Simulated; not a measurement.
# Neighbours in Ba₂YReO₆, shell by shell

Ba₂YReO₆ in the cubic space group Fm3̄m, with a = 8.242 Å. The picture shows the structure after relaxing cell and atoms with LDA.

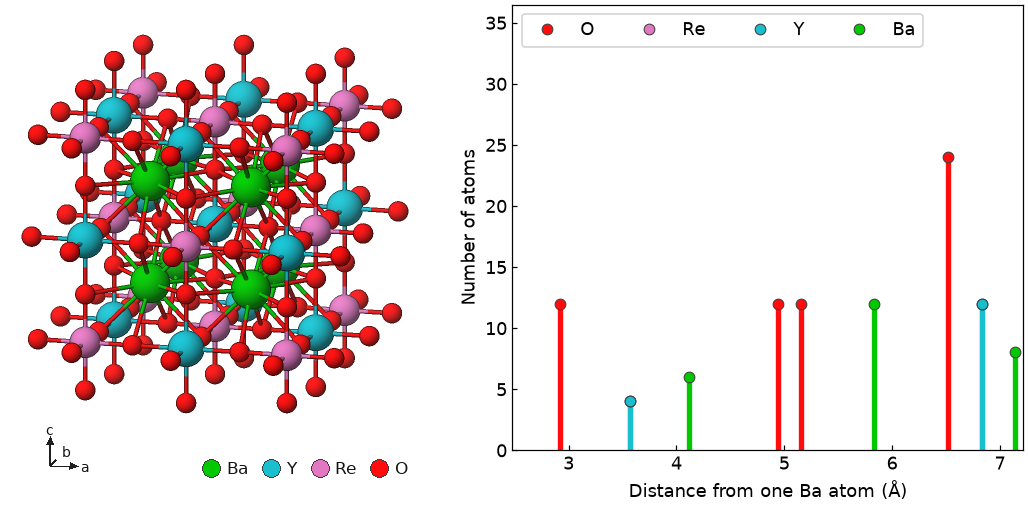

Counting outward from one Ba, the atoms come in shells: 12 O at 2.92 Å, 4 Re at 3.57 Å, 4 Y at 3.57 Å and 6 Ba at 4.12 Å. A pair distribution function has its peaks at these distances, each broadened by the atoms' motion. The nearest other Ba atoms lie 4.12 Å away, 1.41 times as far as the first shell.

| distance (Å) | element | atoms |
| --- | --- | --- |
| 2.917 | O | 12 |
| 3.569 | Re | 4 |
| 3.569 | Y | 4 |
| 4.121 | Ba | 6 |
| 4.942 | O | 12 |
| 5.153 | O | 12 |
| 5.828 | Ba | 12 |
| 6.517 | O | 24 |
| 6.834 | Re | 12 |
| 6.834 | Y | 12 |
| 7.138 | Ba | 8 |

Run time: 50 s on 4 threads of Arm Neoverse V1, shared host (cell relaxation, LDA, Ba2YReO6, 10 atoms, k-mesh 10×10×10, cutoff 420 eV).
